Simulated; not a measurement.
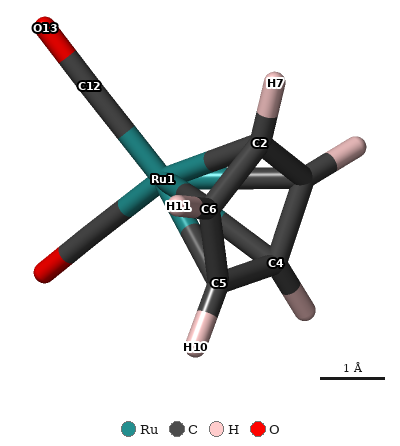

Fig. 1: The starting structure (stick view, seen at a tilt; atoms are numbered from 1 in the order of the input). Sticks mark near contacts. Bond lengths as drawn: C–C 1.42 to 1.43 Å, C–H 1.08 Å, C–O 1.15 Å and C–Ru 1.85 to 2.28 Å.

## C₇H₅O₂Ru: geometry relaxation (part 1 of 2)

- system: C₇H₅O₂Ru (RuCp(CO)2), multiplicity 2
- method: UKS PBE-D4/def2-SVP

The geometry: GFN2-xTB start. Figures and captions count atoms from 1; the log counts them from 0 in places.

## Output
```
Functional definition: PBE
  name "PBE"
  cite "Perdew, Burke & Ernzerhof, Phys. Rev. Lett. 77, 3865 (1996) doi:10.1103/PhysRevLett.77.3865"
  parent pbe
  parameter kappa = 0.804
  parameter beta = 0.06672455060314922
  exchange = pbe_x(kappa = kappa, mu = beta*pi^2/3)
  correlation = pbe_c(beta = beta)
these checks for a lower state are left out or cut short: stability, starts, cluster_reference, orbital_swaps, neighbouring_geometries, increment
1981 factors; their error is unknown
mean field evaluation 1: about -13983.8353 eV, gradient 5.2e1 eV
mean field evaluation 2: about -13932.5805 eV, gradient 1.2e2 eV
mean field evaluation 4: about -13991.5923 eV, gradient 3.9e1 eV
mean field evaluation 8: about -13997.5708 eV, gradient 4.8e-1 eV
mean field evaluation 16: about -13997.4633 eV, gradient 4.8e-3 eV
mean field -13997.46329118 eV, -514.3972881293 hartree, gradient 7.3e-6 eV, S^2 0.752303; 0 other end points of the search recorded, 0 dependent functions left out
the calculation of the forces begins
reference -13997.46334930 eV, -514.3972902652 hartree; 40, 39 occupied and 142, 143 virtual orbitals, 1981 factors
relax step   1: F+E_penalty+E_count = -13997.94493334 eV  Δ(F+E_penalty+E_count) = +0.000e0 eV  max|allowed force component| = 1.503e0 eV/Å  Δτ_max = 0.0000 Å  (24 SCF iters, accepted)
these checks for a lower state are left out or cut short: stability, starts, cluster_reference, orbital_swaps, neighbouring_geometries, increment
1981 factors; their error is unknown
mean field evaluation 32: about -13997.7495 eV, gradient 2.6e-1 eV
mean field -13997.74983096 eV, -514.4078182722 hartree, gradient 1.2e-6 eV, S^2 0.752311; 0 other end points of the search recorded, 0 dependent functions left out
the calculation of the forces begins
reference -13997.74988897 eV, -514.4078204042 hartree; 40, 39 occupied and 142, 143 virtual orbitals, 1981 factors
relax step   2: F+E_penalty+E_count = -13998.23085230 eV  Δ(F+E_penalty+E_count) = -2.859e-1 eV  max|allowed force component| = 5.294e-1 eV/Å  Δτ_max = 0.1924 Å  (30 SCF iters, accepted)
these checks for a lower state are left out or cut short: stability, starts, cluster_reference, orbital_swaps, neighbouring_geometries, increment
1981 factors; their error is unknown
mean field -13997.77310472 eV, -514.4086735672 hartree, gradient 1.3e-6 eV, S^2 0.752343; 0 other end points of the search recorded, 0 dependent functions left out
the calculation of the forces begins
reference -13997.77316264 eV, -514.4086756956 hartree; 40, 39 occupied and 142, 143 virtual orbitals, 1981 factors
relax step   3: F+E_penalty+E_count = -13998.25510597 eV  Δ(F+E_penalty+E_count) = -2.425e-2 eV  max|allowed force component| = 1.303e-1 eV/Å  Δτ_max = 0.0590 Å  (26 SCF iters, accepted)
these checks for a lower state are left out or cut short: stability, starts, cluster_reference, orbital_swaps, neighbouring_geometries, increment
1981 factors; their error is unknown
mean field -13997.78066399 eV, -514.4089513651 hartree, gradient 2.8e-6 eV, S^2 0.752373; 0 other end points of the search recorded, 0 dependent functions left out
the calculation of the forces begins
reference -13997.78072176 eV, -514.4089534881 hartree; 40, 39 occupied and 142, 143 virtual orbitals, 1981 factors
relax step   4: F+E_penalty+E_count = -13998.26375147 eV  Δ(F+E_penalty+E_count) = -8.645e-3 eV  max|allowed force component| = 1.174e-1 eV/Å  Δτ_max = 0.0636 Å  (24 SCF iters, accepted)
these checks for a lower state are left out or cut short: stability, starts, cluster_reference, orbital_swaps, neighbouring_geometries, increment
1981 factors; their error is unknown
mean field -13997.78351374 eV, -514.4090560916 hartree, gradient 2.6e-6 eV, S^2 0.752397; 0 other end points of the search recorded, 0 dependent functions left out
the calculation of the forces begins
reference -13997.78357140 eV, -514.4090582103 hartree; 40, 39 occupied and 142, 143 virtual orbitals, 1981 factors
relax step   5: F+E_penalty+E_count = -13998.26742338 eV  Δ(F+E_penalty+E_count) = -3.672e-3 eV  max|allowed force component| = 1.199e-1 eV/Å  Δτ_max = 0.0580 Å  (24 SCF iters, accepted)
these checks for a lower state are left out or cut short: stability, starts, cluster_reference, orbital_swaps, neighbouring_geometries, increment
1981 factors; their error is unknown
mean field evaluation 64: about -13997.7851 eV, gradient 2.0e-6 eV
mean field -13997.78513283 eV, -514.4091155919 hartree, gradient 2.0e-6 eV, S^2 0.752414; 0 other end points of the search recorded, 0 dependent functions left out
the calculation of the forces begins
reference -13997.78519042 eV, -514.4091177084 hartree; 40, 39 occupied and 142, 143 virtual orbitals, 1981 factors
relax step   6: F+E_penalty+E_count = -13998.26942303 eV  Δ(F+E_penalty+E_count) = -2.000e-3 eV  max|allowed force component| = 1.135e-1 eV/Å  Δτ_max = 0.0652 Å  (25 SCF iters, accepted)
these checks for a lower state are left out or cut short: stability, starts, cluster_reference, orbital_swaps, neighbouring_geometries, increment
1981 factors; their error is unknown
mean field -13997.78562019 eV, -514.4091335022 hartree, gradient 2.1e-6 eV, S^2 0.752425; 0 other end points of the search recorded, 0 dependent functions left out
the calculation of the forces begins
reference -13997.78567777 eV, -514.4091356181 hartree; 40, 39 occupied and 142, 143 virtual orbitals, 1981 factors
relax step   7: F+E_penalty+E_count = -13998.27011346 eV  Δ(F+E_penalty+E_count) = -6.904e-4 eV  max|allowed force component| = 6.494e-2 eV/Å  Δτ_max = 0.0443 Å  (24 SCF iters, accepted)
these checks for a lower state are left out or cut short: stability, starts, cluster_reference, orbital_swaps, neighbouring_geometries, increment
1981 factors; their error is unknown
mean field -13997.78664441 eV, -514.4091711417 hartree, gradient 2.1e-6 eV, S^2 0.752439; 0 other end points of the search recorded, 0 dependent functions left out
the calculation of the forces begins
reference -13997.78670203 eV, -514.4091732591 hartree; 40, 39 occupied and 142, 143 virtual orbitals, 1981 factors
relax step   8: F+E_penalty+E_count = -13998.27093217 eV  Δ(F+E_penalty+E_count) = -8.187e-4 eV  max|allowed force component| = 3.092e-2 eV/Å  Δτ_max = 0.0451 Å  (24 SCF iters, accepted)
these checks for a lower state are left out or cut short: stability, starts, cluster_reference, orbital_swaps, neighbouring_geometries, increment
1981 factors; their error is unknown
mean field -13997.78706211 eV, -514.4091864918 hartree, gradient 2.5e-6 eV, S^2 0.752442; 0 other end points of the search recorded, 0 dependent functions left out
the calculation of the forces begins
reference -13997.78711976 eV, -514.4091886103 hartree; 40, 39 occupied and 142, 143 virtual orbitals, 1981 factors
relax step   9: F+E_penalty+E_count = -13998.27136750 eV  Δ(F+E_penalty+E_count) = -4.353e-4 eV  max|allowed force component| = 4.275e-2 eV/Å  Δτ_max = 0.0502 Å  (24 SCF iters, accepted)
these checks for a lower state are left out or cut short: stability, starts, cluster_reference, orbital_swaps, neighbouring_geometries, increment
1981 factors; their error is unknown
mean field -13997.78737157 eV, -514.4091978643 hartree, gradient 1.4e-6 eV, S^2 0.752445; 0 other end points of the search recorded, 0 dependent functions left out
the calculation of the forces begins
reference -13997.78742924 eV, -514.4091999834 hartree; 40, 39 occupied and 142, 143 virtual orbitals, 1981 factors
relax step  10: F+E_penalty+E_count = -13998.27152942 eV  Δ(F+E_penalty+E_count) = -1.619e-4 eV  max|allowed force component| = 3.101e-2 eV/Å  Δτ_max = 0.0257 Å  (25 SCF iters, accepted)
these checks for a lower state are left out or cut short: stability, starts, cluster_reference, orbital_swaps, neighbouring_geometries, increment
1981 factors; their error is unknown
mean field evaluation 96: about -13997.7874 eV, gradient 2.2e-4 eV
mean field -13997.78737624 eV, -514.4091980359 hartree, gradient 2.8e-6 eV, S^2 0.752445; 0 other end points of the search recorded, 0 dependent functions left out
the calculation of the forces begins
reference -13997.78743391 eV, -514.4092001552 hartree; 40, 39 occupied and 142, 143 virtual orbitals, 1981 factors
relax step  11: F+E_penalty+E_count = -13998.27159061 eV  Δ(F+E_penalty+E_count) = -6.119e-5 eV  max|allowed force component| = 2.104e-2 eV/Å  Δτ_max = 0.0062 Å  (26 SCF iters, accepted)
```

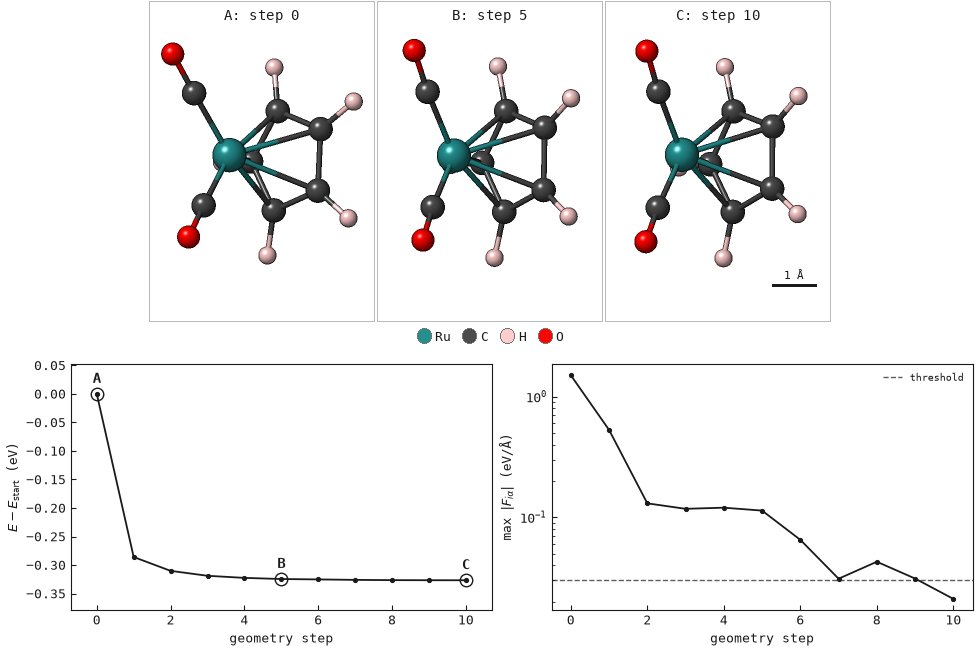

Fig. 2: Frames of the relaxation (ball-and-stick view, seen at a tilt) above the curves, on which the letters mark them (the first geometry is step 0 here and step 1 in the log).

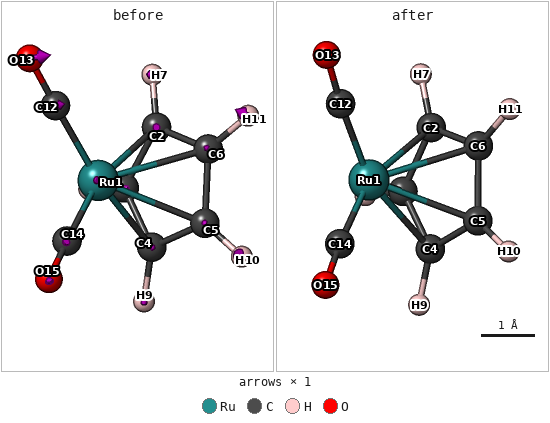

Fig. 3: Before (left) and after (right) the relaxation, at one scale (ball-and-stick view, seen at a tilt). The pink arrows give the displacements, at true length. Over 10 geometry steps the energy falls by 0.327 eV. The largest force component goes from 1.5 to 0.021 eV/Å. O13 moves most after the best rigid fit: 0.47 Å. Largest moves by element: O 0.47 Å, H 0.33 Å, C 0.21 Å, Ru 0.13 Å. Among the contacts that change: Ru1–C3 2.249 → 2.311 Å, Ru1–C4 2.220 → 2.276 Å, Ru1–C2 2.228 → 2.275 Å, Ru1–C6 2.285 → 2.257 Å. Among the angles that change: Ru1–C6–H11 132.3° → 122.8°, Ru1–C5–H10 131.2° → 122.8°, Ru1–C4–H9 131.6° → 123.8°. (Atoms are counted from 1 in the order of the input.)

```
Total energy: -13998.27164828 eV, -514.4269947049 hartree
Atom 0 at     0.096606    -0.279628    -0.841755 Å, force     0.000700     0.001959    -0.021036 eV/Å
Atom 1 at     1.218260    -0.087262     1.128686 Å, force    -0.001797     0.002105     0.002324 eV/Å
Atom 2 at     0.341111    -1.213102     1.258273 Å, force     0.000270    -0.000139     0.001238 eV/Å
Atom 3 at    -1.005121    -0.750267     1.092878 Å, force     0.000645     0.002727     0.001726 eV/Å
Atom 4 at    -0.965147     0.682489     0.902334 Å, force    -0.002356    -0.002221    -0.001229 eV/Å
Atom 5 at     0.406037     1.091416     0.924390 Å, force     0.002728     0.000267    -0.001757 eV/Å
Atom 6 at     2.311205    -0.107995     1.213624 Å, force    -0.001626    -0.000961     0.000071 eV/Å
Atom 7 at     0.649131    -2.253947     1.418186 Å, force    -0.001135     0.001041    -0.001044 eV/Å
Atom 8 at    -1.910323    -1.366722     1.145712 Å, force     0.002526     0.000166     0.000093 eV/Å
Atom 9 at    -1.832879     1.341319     0.778838 Å, force     0.001584    -0.000993     0.000821 eV/Å
Atom 10 at     0.774504     2.118910     0.820838 Å, force    -0.000339    -0.001687     0.000837 eV/Å
Atom 11 at     1.297747     0.448144    -2.070977 Å, force    -0.007675    -0.002279     0.005526 eV/Å
Atom 12 at     2.052467     0.966055    -2.795664 Å, force    -0.001231    -0.002045     0.003869 eV/Å
Atom 13 at    -1.269956    -0.310847    -2.112344 Å, force    -0.000815     0.005816     0.000839 eV/Å
Atom 14 at    -2.163640    -0.278565    -2.863007 Å, force     0.008520    -0.003756     0.007721 eV/Å
Dipole moment:     0.000722    -0.041871     0.732368 e Å
Checks for a lower state left out: stability, starts, cluster_reference, orbital_swaps, neighbouring_geometries, increment
```

## Trajectory as extended XYZ (Å, eV, eV/Å), 11 frames, from step=1 to step=11
```
15
Properties=species:S:1:pos:R:3:forces:R:3 step=1 energy=-13997.94493
Ru    0.0447   -0.1627   -0.8663    0.1671  -0.9999  -0.1100
C     1.1879   -0.0044    1.0390    0.3913   0.1325   0.6435
C     0.3845   -1.1677    1.1171    0.1496  -0.1889   0.3737
C    -0.9699   -0.7633    1.0146   -0.5127  -0.1010   0.6355
C    -1.0055    0.6636    0.9691   -0.1238   0.1668   0.1747
C     0.3289    1.1374    0.9907    0.0158   0.2335   0.0258
H     2.2515    0.0330    1.2341    0.5974  -0.0159  -0.2402
H     0.7378   -2.1706    1.3256    0.1805  -0.5181  -0.2098
H    -1.8290   -1.3952    1.1976   -0.4458  -0.3812  -0.2490
H    -1.8961    1.2715    1.0690   -0.4324   0.3128  -0.2748
H     0.6388    2.1674    1.1185    0.1437   0.4956  -0.2567
C     1.3285    0.2542   -2.1374   -1.0625   0.1612   1.1789
O     2.1409    0.5176   -2.9045    1.5026   0.3791  -1.4295
C    -1.2598   -0.1888   -2.1838    0.9238   0.4299   1.2210
O    -2.0832   -0.1921   -2.9834   -1.4946  -0.1063  -1.4834
15
Properties=species:S:1:pos:R:3:forces:R:3 step=2 energy=-13998.23085
Ru    0.0601   -0.2571   -0.8320   -0.0618   0.5167  -0.3476
C     1.1981   -0.0190    1.1097    0.5294   0.0942   0.0507
C     0.3868   -1.1885    1.2069    0.1528  -0.2840   0.1618
C    -0.9787   -0.7802    1.0984   -0.5052  -0.2043   0.0942
C    -1.0083    0.6541    0.9740   -0.3551   0.2726  -0.0894
C     0.3356    1.1292    0.9762    0.1152   0.3923  -0.0510
H     2.2968    0.0182    1.1729   -0.1448  -0.0507  -0.0279
H     0.7510   -2.2202    1.3081   -0.0286   0.0571   0.0385
H    -1.8624   -1.4314    1.1608    0.1063   0.0323  -0.0116
H    -1.9154    1.2842    0.9042    0.2615  -0.2157  -0.0224
H     0.6542    2.1890    0.9280   -0.0921  -0.3816  -0.0429
C     1.3417    0.2941   -2.0853   -0.0677  -0.2483   0.0769
O     2.1591    0.6143   -2.8542   -0.0175   0.1295   0.0476
C    -1.2859   -0.1657   -2.1332    0.1562  -0.2287   0.0883
O    -2.1328   -0.1210   -2.9345   -0.0487   0.1185   0.0347
```

Cost: the PBE-D4/def2-SVP relaxation behind this (15 atoms in its input) took 42 s (wall time) on 4 threads of Arm Neoverse V2. Launch command: `dft run in.yaml --threads 4 --pin off --events-out ev --progress --plain --max-ram 6963MiB`. The host was shared, and the program was a development build.
